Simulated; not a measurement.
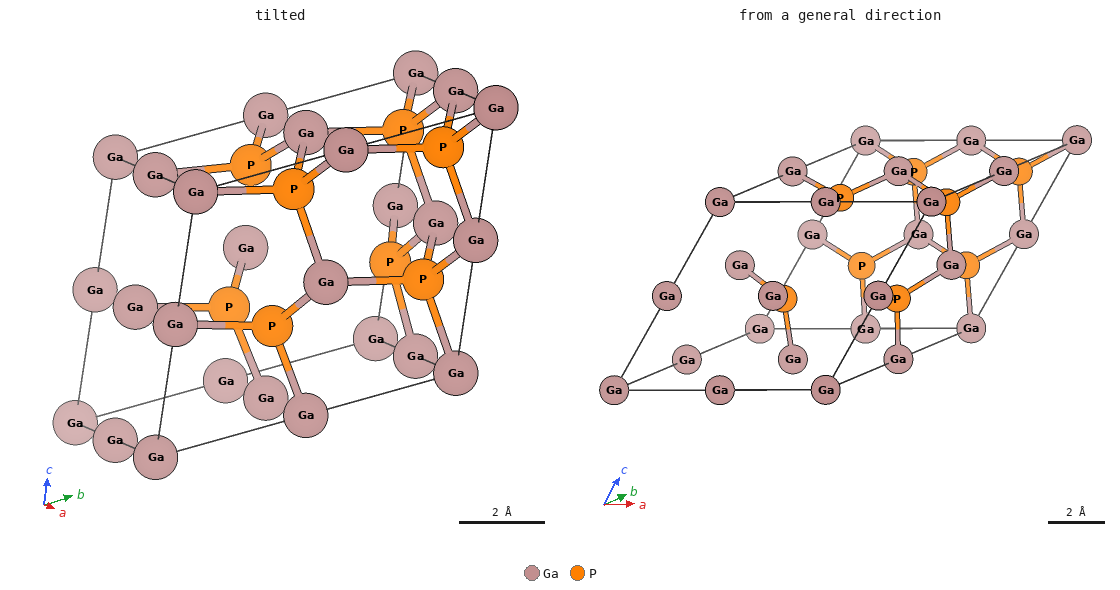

View slightly off an axis and from a general direction, drawn as a ball-and-stick model. The supercell is drawn as a box. The host is GaP, in a cell of 16 sites, and the cell is neutral.

### Identify the point defect.

A gallium vacancy. Around the empty site lie four P at about 2.6 Å.

Electronic-structure method: unnamed code, DFT PBE, scalar-relativistic, plane waves, PAW. Parameters: 420 eV cutoff, the zone sampled with 1×1×1 points, Gaussian smearing of 0.01 eV, collinear spins.

### Is there a net moment in the defective cell?

Yes, 3.0 μB in the cell.

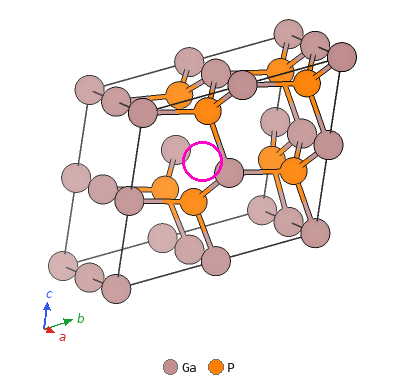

The same cell with a ring at the defect's site.

The atoms were relaxed in the host's cell with the program, DFT PBE, scalar-relativistic, plane waves, PAW.

The PBE relaxation behind this (15 atoms in its input) took 9.1 s of wall time on 4 threads of AMD EPYC 7R43 (Zen 3), with a peak memory of 0.57 GiB. The machine was shared with other jobs. The program was a development build.
